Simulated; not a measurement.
Run report: Ga3As3N, geometry relaxation (part 1 of 3)

The run: geometry relaxation of Ga3As3N (slab, 7 atoms in the cell). Method and program: DFT PBE, scalar-relativistic, plane waves, PAW, PAW set soft_1, spin-polarised.

The structure derives from an entry of the Crystallography Open Database. The input holds or restrains some coordinates. Forces given for the steps count only the free coordinates. Figures and captions count atoms from 1; the log counts them from 0 in places.

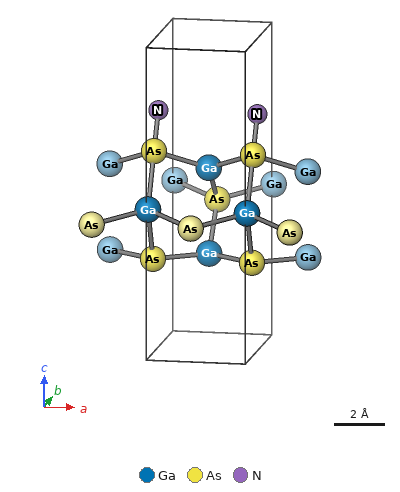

*The input geometry (ball-and-stick view of the cell of the calculation, with the vacuum cut short, seen slightly off an axis; neighbours outside the cell are drawn fainter). An atom can appear more than once, as a periodic image.*

Input file:
```yaml
crystal:
  lattice:
    - [4.0629609257, 0.0, 0.0]
    - [0.0, 5.7458944445, 0.0]
    - [0.0, 0.0, 19.8924418208]
  atoms:
    - { symbol: Ga, position: [0.5, 0.5, 0.2010813974] }
    - { symbol: As, position: [0.0, 0.25, 0.2010813974] }
    - { symbol: Ga, position: [0.0, 0.0635977261, 0.3146195132] }
    - { symbol: As, position: [0.5, 0.8095618751, 0.2945554022] }
    - { symbol: Ga, position: [0.5, 0.4877932229, 0.3796180658] }
    - { symbol: As, position: [0.0, 0.2894088994, 0.4218909823] }
    - { symbol: "N", position: [0.0, 0.4560755661, 0.4966304764], spin: 3.0 }
basis:
  ecutwfc: 420
kpoints:
  mp_grid: { grid: [7, 5, 1] }
hamiltonian:
  xc: pbe
  pseudopotentials: { kind: paw, paw: { folder: soft_1 } }
scf:
  occupations: { method: gaussian, width: 0.05 }
output:
  forces: true
  eigenvalues: true
  populations: true
  write_density: true
  write_potential: true
  elf: true
  volumetric_format: npy
magnetization:
  spin_polarized: true
relax:
  adjacent_minimum: "off"
  f_tol: 0.025
  max_steps: 16
  constraints: [{ sites: [0, 1, 2, 3, 4, 5] }, { sites: [6], fix: xy }]
efield:
  axis: 3
  dipole_correction: true
  ramp_width: 0.04
```

Hardware: 4 threads of Arm Neoverse V2, 24 GiB of memory available, shared host.

Launch command:
```bash
dft run input.yaml --threads 4 --pin off --max-ram 12288MiB --backend cpu --events-out ev --progress --plain --runs-dir out
```

Log:
```
Engine: dft, aarch64-unknown-linux-gnu
Pseudopotentials: kind: paw
Pseudopotential: Ga, paw, valence charge 13, recommended cutoff 420 eV (normal), [file]
Pseudopotential: As, paw, valence charge 15, recommended cutoff 420 eV (normal), [file]
Pseudopotential: N, paw, valence charge 5, recommended cutoff 420 eV (normal), [file]
Functional definition: PBE
  parameter kappa = 0.804
  parameter beta = 0.06672455060314922
  exchange = pbe_x(kappa = kappa, mu = beta*pi^2/3)
  correlation = pbe_c(beta = beta)
Crystal: 7 atoms, lattice volume = 464.396 Å³
Basis set: ecut = 420 eV, 9113 PW (Γ), exchange–correlation on 60×80×270 points (8 copies of the dense FFT grid, shifted against one another)
Bands: 56, of which v1, the nominal top of the filled ones, is band 45 counted from 1 (44 counted from 0)
Symmetry: 2 space group operations
k-points: 12 of 35 (time reversal used)
Non-local potential: Ga, projectors of the file, l = 0: 2, l = 1: 2, l = 2: 3, l = 3: 1
Non-local potential: As, projectors of the file, l = 0: 2, l = 1: 2, l = 2: 3, l = 3: 1
Non-local potential: N, projectors of the file, l = 0: 2, l = 1: 2, l = 2: 1
PAW form: soft (Blöchl's): semilocal exchange-correlation on the pseudo side does not see the compensation charge
PAW one-centre angular grid: Ga, 590 points (default); XC on 64 Gauss nodes
PAW one-centre angular grid: As, 590 points (default); XC on 64 Gauss nodes
PAW one-centre angular grid: N, 110 points (default); XC on 64 Gauss nodes
Initial density: superposition of atomic densities (neutral atoms: chi_scale 0, normalization atom)
Starting moments: Σ|m| = 3 μB on 1 of 7 sites
Initial wavefunctions: pseudopotential atomic-orbital guess
Functional: x = pbe(κ = 0.804, μ = 0.2195149727645171), c = pbe(β = 0.06672455060314922)
SCF iter   1: F=—  HF=-26297.630976 eV  |F-HF|=—  |Δ(HF+E_count)|=         —  Δρ=3.54e-2 (↑1.27e-2 ↓3.54e-2)  dr2=1.18e1  dr2_m=1.76e0  M=1.005 μB ∫|m|=1.578 μB  β_m=0.30  ethr=3.10e-3  p=0.000 e·Å  D=2.64e-6 V/Å  ΔV_dip=-0.00 eV  dr2_dipole=2.12e0  V_vac-E_F(+/−)=5.77/5.77 eV  ⟨swp⟩=6.8  Hψ=5680  notcnv=0  defer=5
efield: sawtooth ramp at fractional position 0.8289 (placed from the atoms, in the widest stretch of the axis that holds none; the zero of the levels goes with the place), width 0.0400; the density the first Hamiltonian is built on has a dipole p = 0.000 e·Å; the dipole correction subtracts the counter field D = 2.64e-6 V/Å, which shifts the + side's vacuum level by -0.00 eV against the − side's; the planar-averaged density in the ramp window peaks in size at 2.8e-6 e/Å³
preconditioner: auto → Resta (q_TF=auto, 2.072 Å⁻¹)  ε∞=2.0  [insulator: Δε(μ)=0.146 eV  Ē_g=13.496 eV  σ=0.050 eV  W_gap=0.96  n_scr=72 (ndim 8)  ℏωp=13.2 eV  f_vac=0.601  D(μ)=0.33/eV (n_scr^D=2)  ε∞_Penn≈2.0  vacuum switching on, ρ_ref=1.3e-2 e/Å³]
spin=Collinear: Resta preconditioning applied to the charge; magnetization (m = ρ↑ − ρ↓) channel mixes plain (no charge-response kernel on spin).
SCF iter   2: F=—  HF=-26299.817613 eV  |F-HF|=—  |Δ(HF+E_count)|=    2.19e0  Δρ=3.56e-2 (↑3.56e-2 ↓1.16e-2)  dr2=6.05e1  dr2_m=9.65e-1  M=1.000 μB ∫|m|=1.709 μB  β_m=0.30  ethr=3.10e-3  p=-0.604 e·Å  D=-2.36e-1 V/Å  ΔV_dip=4.69 eV  dr2_dipole=2.48e1  V_vac-E_F(+/−)=8.08/3.40 eV  ⟨swp⟩=3.8  Hψ=2288  notcnv=0  defer=131  κ⁻¹=1.0e0(r=1)
preconditioner: auto → LDOS  [metal: Δε(μ)=0.044 eV  Ē_g=13.709 eV  σ=0.050 eV  W_gap=0.43  n_scr=72 (ndim 8)  ℏωp=13.2 eV  f_vac=0.606  D(μ)=2.93/eV (n_scr^D=6)]
spin=Collinear: LDOS preconditioning applied to the charge; magnetization (m = ρ↑ − ρ↓) channel mixes plain (no charge-response kernel on spin).
SCF iter   3: F=—  HF=-26297.283225 eV  |F-HF|=—  |Δ(HF+E_count)|=    2.53e0  Δρ=1.91e-2 (↑8.32e-3 ↓1.91e-2)  dr2=4.18e0  dr2_m=5.05e-1  M=1.009 μB ∫|m|=1.493 μB  β_m=0.30  ethr=3.10e-3  p=-0.132 e·Å  D=-5.14e-2 V/Å  ΔV_dip=1.02 eV  dr2_dipole=8.63e-1  V_vac-E_F(+/−)=6.09/5.06 eV  ⟨swp⟩=3.1  Hψ=2246  notcnv=0  defer=147  κ⁻¹=1.4e-3(r=2)
SCF iter   4: F=—  HF=-26297.094854 eV  |F-HF|=—  |Δ(HF+E_count)|=   1.88e-1  Δρ=1.04e-2 (↑1.04e-2 ↓5.40e-3)  dr2=3.00e0  dr2_m=1.01e-1  M=1.695 μB ∫|m|=1.949 μB  β_m=1.00  ethr=3.10e-3  p=-0.323 e·Å  D=-1.26e-1 V/Å  ΔV_dip=2.51 eV  dr2_dipole=9.99e-1  V_vac-E_F(+/−)=6.46/3.95 eV  ⟨swp⟩=3.0  Hψ=1930  notcnv=0  defer=136  κ⁻¹=1.1e-4(r=3)
SCF iter   5: F=—  HF=-26297.043422 eV  |F-HF|=—  |Δ(HF+E_count)|=   5.14e-2  Δρ=4.10e-3 (↑3.61e-3 ↓4.10e-3)  dr2=1.65e-1  dr2_m=4.76e-2  M=1.258 μB ∫|m|=1.624 μB  β_m=0.30  ethr=3.10e-3  p=-0.234 e·Å  D=-9.13e-2 V/Å  ΔV_dip=1.82 eV  dr2_dipole=5.88e-2  V_vac-E_F(+/−)=6.13/4.31 eV  ⟨swp⟩=2.3  Hψ=1487  notcnv=0  defer=135  κ⁻¹=6.3e-5(r=4)
SCF iter   6: F=—  HF=-26297.067513 eV  |F-HF|=—  |Δ(HF+E_count)|=   2.41e-2  Δρ=3.88e-3 (↑2.19e-3 ↓3.88e-3)  dr2=1.56e-1  dr2_m=3.54e-2  M=1.182 μB ∫|m|=1.566 μB  β_m=1.20  ethr=1.86e-4  p=-0.250 e·Å  D=-9.75e-2 V/Å  ΔV_dip=1.94 eV  dr2_dipole=6.53e-2  V_vac-E_F(+/−)=6.14/4.20 eV  ⟨swp⟩=2.2  Hψ=1651  notcnv=0  defer=128
Mixer restart at iter 6: flushing history
spin-set hold released at iteration 6 (site moments contracting): the magnetisation degrees of freedom join the quasi-Newton model from the next iteration; the mixer history was flushed
SCF iter   7: F=—  HF=-26297.109161 eV  |F-HF|=—  |Δ(HF+E_count)|=   4.16e-2  Δρ=3.18e-3 (↑1.04e-3 ↓3.18e-3)  dr2=3.12e-1  dr2_m=8.56e-3  M=0.972 μB ∫|m|=1.395 μB  β_m=0.49  ethr=1.76e-4  p=-0.258 e·Å  D=-1.00e-1 V/Å  ΔV_dip=2.00 eV  dr2_dipole=1.19e-1  V_vac-E_F(+/−)=6.19/4.19 eV  ⟨swp⟩=2.0  Hψ=1600  notcnv=0  defer=128
density mixer auto → msr1: a metal under ldos (density of states about μ 0.66 of a free-electron gas's, 72 screened modes)
SCF iter   8: F=—  HF=-26297.100477 eV  |F-HF|=—  |Δ(HF+E_count)|=   8.68e-3  Δρ=2.46e-3 (↑1.02e-3 ↓2.46e-3)  dr2=1.01e-1  dr2_m=9.56e-3  M=1.003 μB ∫|m|=1.414 μB  β_m=0.75  ethr=1.76e-4  p=-0.275 e·Å  D=-1.07e-1 V/Å  ΔV_dip=2.13 eV  dr2_dipole=3.89e-2  V_vac-E_F(+/−)=6.23/4.10 eV  ⟨swp⟩=1.9  Hψ=1282  notcnv=0  defer=128
SCF iter   9: F=—  HF=-26297.113825 eV  |F-HF|=—  |Δ(HF+E_count)|=   1.33e-2  Δρ=1.13e-3 (↑1.13e-3 ↓8.26e-4)  dr2=3.25e-3  dr2_m=3.81e-3  M=0.807 μB ∫|m|=1.271 μB  β_m=0.85  ethr=1.14e-4  p=-0.308 e·Å  D=-1.20e-1 V/Å  ΔV_dip=2.39 eV  dr2_dipole=7.39e-4  V_vac-E_F(+/−)=6.34/3.96 eV  ⟨swp⟩=2.2  Hψ=1694  notcnv=0  defer=128
SCF iter  10: F=—  HF=-26297.120752 eV  |F-HF|=—  |Δ(HF+E_count)|=   6.93e-3  Δρ=6.92e-4 (↑6.92e-4 ↓4.24e-4)  dr2=5.93e-3  dr2_m=1.09e-3  M=0.768 μB ∫|m|=1.192 μB  β_m=0.85  ethr=3.65e-6  p=-0.309 e·Å  D=-1.21e-1 V/Å  ΔV_dip=2.40 eV  dr2_dipole=2.21e-3  V_vac-E_F(+/−)=6.34/3.95 eV  ⟨swp⟩=2.3  Hψ=2237  notcnv=0  defer=132
SCF iter  11: F=—  HF=-26297.122984 eV  |F-HF|=—  |Δ(HF+E_count)|=   2.23e-3  Δρ=2.89e-4 (↑2.53e-4 ↓2.89e-4)  dr2=5.76e-4  dr2_m=1.52e-4  M=0.766 μB ∫|m|=1.140 μB  β_m=0.77  ethr=3.65e-6  p=-0.305 e·Å  D=-1.19e-1 V/Å  ΔV_dip=2.36 eV  dr2_dipole=3.83e-6  V_vac-E_F(+/−)=6.33/3.96 eV  ⟨swp⟩=2.0  Hψ=2041  notcnv=0  defer=132
SCF iter  12: F=—  HF=-26297.122881 eV  |F-HF|=—  |Δ(HF+E_count)|=   1.03e-4  Δρ=1.72e-4 (↑1.28e-4 ↓1.72e-4)  dr2=9.33e-5  dr2_m=6.98e-5  M=0.768 μB ∫|m|=1.136 μB  β_m=0.72  ethr=6.47e-7  p=-0.305 e·Å  D=-1.19e-1 V/Å  ΔV_dip=2.36 eV  dr2_dipole=2.60e-7  V_vac-E_F(+/−)=6.33/3.97 eV  ⟨swp⟩=2.0  Hψ=1929  notcnv=0  defer=132
SCF iter  13: F=—  HF=-26297.122969 eV  |F-HF|=—  |Δ(HF+E_count)|=   8.78e-5  Δρ=6.18e-5 (↑4.43e-5 ↓6.18e-5)  dr2=1.36e-5  dr2_m=1.03e-5  M=0.768 μB ∫|m|=1.125 μB  β_m=0.74  ethr=1.76e-8  p=-0.305 e·Å  D=-1.19e-1 V/Å  ΔV_dip=2.37 eV  dr2_dipole=4.90e-8  V_vac-E_F(+/−)=6.33/3.96 eV  ⟨swp⟩=20.4  Hψ=12826  notcnv=0
SCF iter  14: F=—  HF=-26297.122992 eV  |F-HF|=—  |Δ(HF+E_count)|=   2.34e-5  Δρ=2.30e-5 (↑1.97e-5 ↓2.30e-5)  dr2=2.94e-6  dr2_m=1.58e-6  M=0.768 μB ∫|m|=1.120 μB  β_m=0.74  ethr=1.53e-8  p=-0.306 e·Å  D=-1.19e-1 V/Å  ΔV_dip=2.37 eV  dr2_dipole=1.91e-7  V_vac-E_F(+/−)=6.33/3.96 eV  ⟨swp⟩=14.8  Hψ=12510  notcnv=0
SCF iter  15: F=—  HF=-26297.122996 eV  |F-HF|=—  |Δ(HF+E_count)|=   3.56e-6  Δρ=8.52e-6 (↑8.52e-6 ↓6.98e-6)  dr2=2.40e-7  dr2_m=2.18e-7  M=0.769 μB ∫|m|=1.119 μB  β_m=0.77  ethr=3.31e-9  p=-0.306 e·Å  D=-1.19e-1 V/Å  ΔV_dip=2.37 eV  dr2_dipole=3.05e-8  V_vac-E_F(+/−)=6.33/3.96 eV  ⟨swp⟩=12.7  Hψ=11515  notcnv=0
SCF iter  16: F=-26297.122996 eV  HF=-26297.122996 eV  |F-HF|=3.40e-8  |Δ(HF+E_count)|=   7.54e-7  Δρ=3.91e-6 (↑3.64e-6 ↓3.91e-6)  dr2=3.95e-8  dr2_m=4.90e-8  M=0.769 μB ∫|m|=1.119 μB  ethr=2.69e-10  p=-0.306 e·Å  D=-1.19e-1 V/Å  ΔV_dip=2.37 eV  dr2_dipole=2.36e-10  V_vac-E_F(+/−)=6.33/3.96 eV  ⟨swp⟩=11.9  Hψ=9391  notcnv=0
SCF 1 converged in 16 iterations: F = -26297.122996 eV  dr2 = 3.95e-8
  greatest PAW one-centre occupation: 0.999 electrons in one spin orbital (limit 2), on the As atom at site 5 (counted from 0), in its partial waves of l = 2
relax step   1: F+E_penalty+E_count = -26297.12299649 eV  Δ(F+E_penalty+E_count) = +0.000e0 eV  max|allowed force component| = 2.069e-1 eV/Å  Δτ_max = 0.0000 Å  (16 SCF iters, dr2 threshold 1.56e-5 eV, accepted)
Initial density: handed on by an earlier stage of this run
Starting moments: Σ|m| = 3 μB on 1 of 7 sites; this step starts from the density that it was given
Initial wavefunctions: those handed on with the density
iter 1 solved again at ethr=1.47e-6 eV; its pass at ethr=3.10e-3 eV (dr2=1.31e-3 eV) is discarded
```

Time and hardware: the PBE relaxation behind this (7 atoms in its input) needed 86 s on 4 threads of Arm Neoverse V2. The machine was shared, and the program was a development build.
